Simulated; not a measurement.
**ZnSe: single-point calculation**

The run: single-point calculation of ZnSe (Imm2, 2 atoms in the cell). Method and program: DFT PBEsol, scalar-relativistic, plane waves, PAW, no spin polarisation.

The structure derives from an entry of the Crystallography Open Database. It belongs to a series of runs on one base structure; here: band edges of the strained film's bulk.

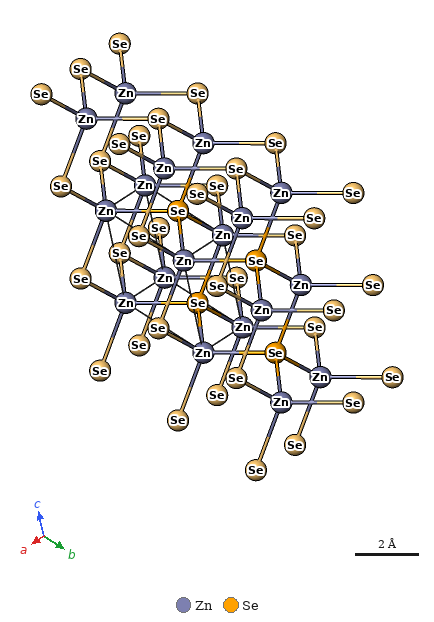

Figure 1. The structure as given in the input (ball-and-stick view of the reduced cell, repeated 1 × 2 × 2, seen slightly off an axis; neighbours outside the cell are drawn fainter). An atom can appear more than once, as a periodic image. Near neighbours in the periodic cell (some may lie outside the picture): Zn has 4 Se at 2.40 to 2.42 Å; Se has 4 Zn at 2.40 to 2.42 Å.

Key numbers

```tsv
quantity	value
outcome	converged
space group (tolerance 0.01 Å)	Imm2 (44)
electrons treated	28
free energy	−8706.4261 eV
Fermi energy	8.131 eV
gap on the k-point mesh	1.20 eV
gap on the band path	1.20 eV
pressure	2.38 GPa
largest force (length of the vector)	under 0.001 eV/Å
hardware	2 threads of AMD EPYC (Zen 3), 32 GiB of memory available, shared host
wall time	14 s (CPU time 28 s)
peak memory	0.53 GiB
```

Notes

The program warns: near-symmetries of the structure were not used.

Input file
```yaml
crystal:
  lattice:
    - [3.8681183866, 4.0e-10, -5.04863e-05]
    - [5.0e-10, 5.470345483, 8.22146e-05]
    - [1.9340322669, -2.7351417362, 2.0400901223]
  atoms:
    - { symbol: Zn, position: [-2.7382e-06, 0.0053195461, 5.037e-06] }
    - { symbol: Se, position: [0.5000027382, 0.7446804539, -5.037e-06] }
basis:
  ecutwfc: 420
kpoints:
  mp_grid: { grid: [7, 5, 13] }
  band_path: { path: [VBM, CBM], npoints: 2 }
hamiltonian:
  xc: pbesol
scf:
  occupations: { method: gaussian, width: 0.02 }
output:
  forces: true
  stress: true
  eigenvalues: true
```

Launched with:
```bash
dft run input.yaml --threads 2 --pin off --max-ram 5120MiB --backend cpu --events-out ev --progress --plain --runs-dir out
```

Log
```
Warning: 3 symmetry operations that the atoms keep within the bar at which the run's group was sought (crystal.symmetry.tolerance 1.0e-5, or twice it) were not taken beside the 1 unitary ones that the detection took (of a slab, those that keep its plane). If the more symmetric cell is meant, write the vectors of crystal.lattice to more decimals, or, with the positions in fractional coordinates, give it by lengths and angles (which lays the cell in the standard orientation, to which the deck's other Cartesian keys then refer), with the lengths that are meant to be equal typed equal, the angles likewise, and each angle that the symmetry fixes typed at its exact value (of a frozen-density pass: in the run whose state it reads). The detection then takes those 3 too, where the atoms keep them as a group. The lattice (crystal.lattice as typed, or as saved on a frozen-density pass laid at its state's geometry) misses each of them by more than the tolerance, the farthest off changing a squared length by the fraction 8.0e-5. The run does not impose them: its cell is that one, or, where this deck is also told that its lattice was moved onto its group, that cell laid onto the operations that were taken. If the cell is strained on purpose, what lies past the tolerance is rightly left out.
Engine: dft, x86_64-unknown-linux-gnu
Pseudopotentials: kind: paw
Pseudopotential: Zn, paw, valence charge 12, recommended cutoff 420 eV (normal), Zn.paw
Pseudopotential: Se, paw, valence charge 16, recommended cutoff 420 eV (normal), Se.paw
Functional definition: PBEsol
  exchange = pbesol_x
  correlation = pbesol_c
Crystal: 2 atoms, lattice volume = 43.170 Å³
Basis set: ecut = 420 eV, 873 PW (Γ), exchange–correlation on 54×80×54 points (8 copies of the dense FFT grid, shifted against one another)
Bands: 18, of which v1, the nominal top of the filled ones, is band 14 counted from 1 (13 counted from 0)
Symmetry: 1 space group operations
Space group: P1 (ITA 1), of the structure as read, at distance tolerance 3.5e-5 Å
k-points: 228 of 455 (time reversal used)
Non-local potential: Zn, projectors of the file, l = 0: 2, l = 1: 2, l = 2: 3, l = 3: 1
Non-local potential: Se, projectors of the file, l = 0: 2, l = 1: 2, l = 2: 3, l = 3: 1
PAW form: soft (Blöchl's): semilocal exchange-correlation on the pseudo side does not see the compensation charge
PAW frozen core: Zn, regenerated for the run's functional, and the local potential with it (the file was generated under x = pbe(κ = 0.804, μ = 0.2195149727645171), c = pbe(β = 0.06672455060314922))
PAW frozen core: Se, regenerated for the run's functional, and the local potential with it (the file was generated under x = pbe(κ = 0.804, μ = 0.2195149727645171), c = pbe(β = 0.06672455060314922))
PAW one-centre angular grid: Zn, 590 points (default); XC on 64 Gauss nodes
PAW one-centre angular grid: Se, 590 points (default); XC on 64 Gauss nodes
Initial density: superposition of atomic densities (neutral atoms: chi_scale 0, normalization atom), corrected by the library's trained network
Initial wavefunctions: pseudopotential atomic-orbital guess
Functional: x = pbesol(κ = 0.804, μ = 0.12345679012345678), c = pbesol(β = 0.046)
SCF iter   1: F=—  HF=-8706.428444 eV  |F-HF|=—  |Δ(HF+E_count)|=         —  Δρ=3.97e-3  dr2=6.37e-3  ethr=1.77e-3  ⟨swp⟩=6.0  Hψ=22017  notcnv=0
preconditioner: auto → none  [insulator: Δε(μ)=1.174 eV  Ē_g=12.070 eV  σ=0.020 eV  W_gap=1.00  n_scr=14 (ndim 8)  ℏωp=24.0 eV  f_vac=0.101  D(μ)=0.00/eV (n_scr^D=0)  ε∞_Penn≈4.9]
SCF iter   2: F=—  HF=-8706.426160 eV  |F-HF|=—  |Δ(HF+E_count)|=   2.28e-3  Δρ=1.02e-3  dr2=2.84e-4  ethr=2.27e-5  ⟨swp⟩=2.0  Hψ=8811  notcnv=0
SCF iter   3: F=—  HF=-8706.426090 eV  |F-HF|=—  |Δ(HF+E_count)|=   6.98e-5  Δρ=8.38e-4  dr2=1.70e-4  ethr=1.01e-6  ⟨swp⟩=2.0  Hψ=6816  notcnv=0
SCF iter   4: F=—  HF=-8706.426063 eV  |F-HF|=—  |Δ(HF+E_count)|=   2.70e-5  Δρ=2.94e-4  dr2=2.14e-5  ethr=6.08e-7  ⟨swp⟩=2.0  Hψ=5258  notcnv=0
SCF iter   5: F=—  HF=-8706.426068 eV  |F-HF|=—  |Δ(HF+E_count)|=   4.57e-6  Δρ=6.43e-5  dr2=9.94e-7  ethr=7.63e-8  ⟨swp⟩=2.7  Hψ=6161  notcnv=0
SCF iter   6: F=-8706.426068 eV  HF=-8706.426068 eV  |F-HF|=1.15e-8  |Δ(HF+E_count)|=   4.89e-7  Δρ=7.36e-6  dr2=1.60e-8  ethr=3.57e-10  ⟨swp⟩=3.3  Hψ=18474  notcnv=0
SCF 1 converged in 6 iterations: F = -8706.426068 eV  dr2 = 1.60e-8
  greatest PAW one-centre occupation: 1.000 electrons in one spin orbital (limit 2), on the Se atom at site 1 (counted from 0), in its partial waves of l = 2
NSCF: frozen V_eff on 112 k-points
NSCF: frozen V_eff on 112 k-points
NSCF: frozen V_eff on 112 k-points
NSCF: frozen V_eff on 111 k-points
NSCF: frozen V_eff on 7 k-points
NSCF: frozen V_eff on 7 k-points
NSCF: frozen V_eff on 7 k-points
NSCF: frozen V_eff on 7 k-points
NSCF: frozen V_eff on 7 k-points
NSCF: frozen V_eff on 7 k-points
NSCF: frozen V_eff on 3 k-points
SCF converged after 6 iterations
Free energy (F): -8706.426068 eV
Harris-Foulkes:  -8706.426068 eV  (|F-HF|=1.15e-8)
Internal energy: -8706.426068 eV  (E = F + TS)
E sigma→0 (E₀):  -8706.426068 eV
Fermi energy:    8.131286 eV
--- Per-component energies (eV) ---
  E_band       = -369.536423
  E_kinetic    = 251.283368
  E_local      = -4312.386812  (includes V_loc(G=0)·N_el)
  E_nonlocal   = 22.271916
  E_hartree    = 1999.111576
  E_xc         = -239.703242
  E_vxc        = -151.529612  (∫ρ·V_xc dr)
  E_paw        = -3658.291309  (= ΣΔE_a)
  E_vpaw       = -177.401510  (= ΣTr[D̂ρ^β])
  E_aug_tail   = -0.000940  (compensation charges beyond the density's cutoff)
  E_ewald      = -2770.516430
  E_core_change = 1.805805  (= ΣΔE_core)
  E_smearing   = -0.000000  (= −TS)
  E_closure    = -0.000000  (closes the sum)
  Σ components = -8706.426068   (vs F -8706.426068, Δ=0.00e0)
--- Forces (eV/Å), atoms counted from 1 ---
  atom   1  Zn    -0.00000059    -0.00025411    -0.00000243
  atom   2  Se     0.00000048     0.00024910     0.00000232
  max |Σ_I F_I| component: 5.01e-6 eV/Å
--- Stress (GPa, compression-positive) ---
        4.238689       0.000501      -0.000084
        0.000501       2.914901       0.000091
       -0.000084       0.000091      -0.001837
  P = ⅓ Tr σ = 2.3839 GPa (23.839 kbar)
--- Band table (eV; the first three rows and the last of 228) ---
  k-point 0: bands = ["-39.6327", "-39.6311", "-39.6231", "-39.6199", "-39.6151", "-6.2442", "0.6159", "0.6419", "0.6483", "1.0503", "1.0549", "7.2030", "7.4317", "7.5295", "8.7331", "12.8229", "13.1693", "13.4672"]
  k-point 1: bands = ["-39.6327", "-39.6310", "-39.6231", "-39.6199", "-39.6151", "-6.1400", "0.6166", "0.6615", "0.6673", "1.0464", "1.0551", "5.9491", "6.9932", "7.4419", "9.9128", "12.8440", "13.5555", "13.6064"]
  k-point 2: bands = ["-39.6326", "-39.6310", "-39.6231", "-39.6198", "-39.6152", "-5.8610", "0.6584", "0.6978", "0.7172", "1.0406", "1.0579", "4.4131", "5.9548", "7.1531", "11.1839", "13.2408", "13.9965", "14.0018"]
  k-point 227: bands = ["-39.6326", "-39.6308", "-39.6231", "-39.6197", "-39.6149", "-5.1390", "0.7247", "0.8127", "0.9626", "1.0774", "1.2787", "2.4172", "4.4563", "5.5561", "11.3027", "12.8586", "14.3989", "16.3141"]
```

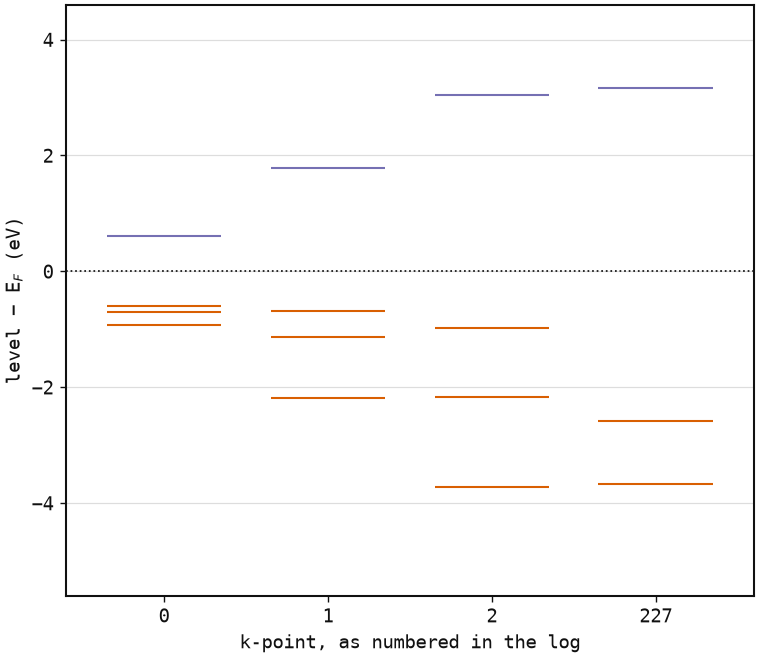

Figure 2. Kohn–Sham levels near the Fermi level (dotted) at the few k-points that the log prints; levels within 0.02 eV of each other stand side by side. Among these points the highest filled and lowest empty levels are 1.20 eV apart, which is the gap on the mesh.
